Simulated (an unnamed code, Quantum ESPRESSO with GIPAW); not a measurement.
# Reading a 13C spectrum of CaC2

A crystal of composition CaC2 (one database entry, not always the ambient form) has the 13C spectrum and parameters below, calculated by GIPAW (PBE; shifts against TMS, scatter of the reference line 1 ppm; spans on the shift scale).

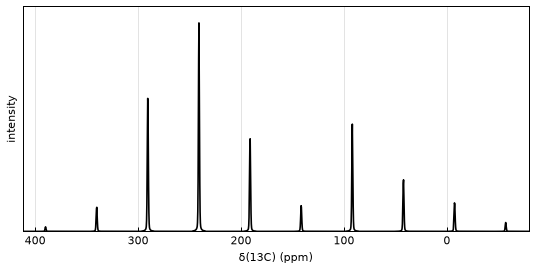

Simulated spectrum: 13C MAS at 10 kHz, 18.8 T (201.3 MHz), lines broadened by 1.1 ppm; rigid lattice, with dipolar and J couplings left out. Lines over 1.5 % of the strongest (ppm: area): 389.9: 0.02, 340.2: 0.12, 290.5: 0.67, 240.9: 1.00, 191.2: 0.47, 141.5: 0.13, 91.9: 0.51, 42.2: 0.26, -7.5: 0.15, -57.2: 0.04.

| line | δ_iso (ppm) | relative area | span (ppm) | skew |
| --- | --- | --- | --- | --- |
| A | 191.2 | 1 | 335.1 | 1.00 |

What coordination and symmetry does each C site have?

A: skew ±1 point to an axis of order three or more.  The structure behind these values (space group R-3m; other structures could give like values):

| line | surroundings | neighbours | bonds (Å) | site symmetry |
| --- | --- | --- | --- | --- |
| A | 1 C neighbour | 1 | 1.255 | 3m |

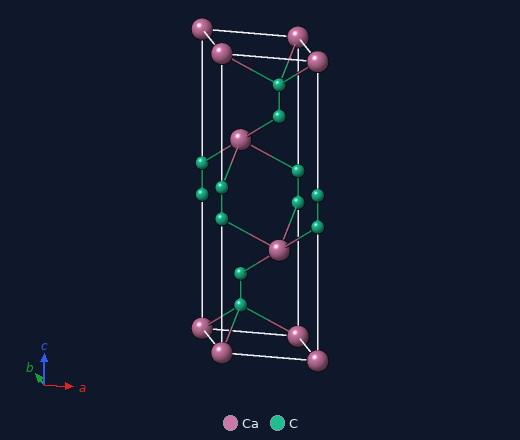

The structure (calcium pink, carbon teal). Bonds to atoms that aren't drawn are left out. Some periodic images of atoms are drawn too.

Measured cost of this study's runs, whether or not they are used above (PBE, CaC2, 3 atoms, k-mesh 7×7×7, cutoff 55 Ry), all on 2 MPI ranks of Arm Neoverse V2, shared host:

| program | run | wall time |
| --- | --- | --- |
| Quantum ESPRESSO's pw.x | SCF | 27 s |
| Quantum ESPRESSO's gipaw.x | NMR shieldings | 6.4 min |

Each time is that of one step. Some steps read the files of earlier runs, which need not all be listed here.

[Hosts, paths, dates, database ids (printed as entryN), source tags and the programs' standing remarks are cut or masked in the printed files.]

[This study's Quantum ESPRESSO runs used a patched development version (8.0dev).]
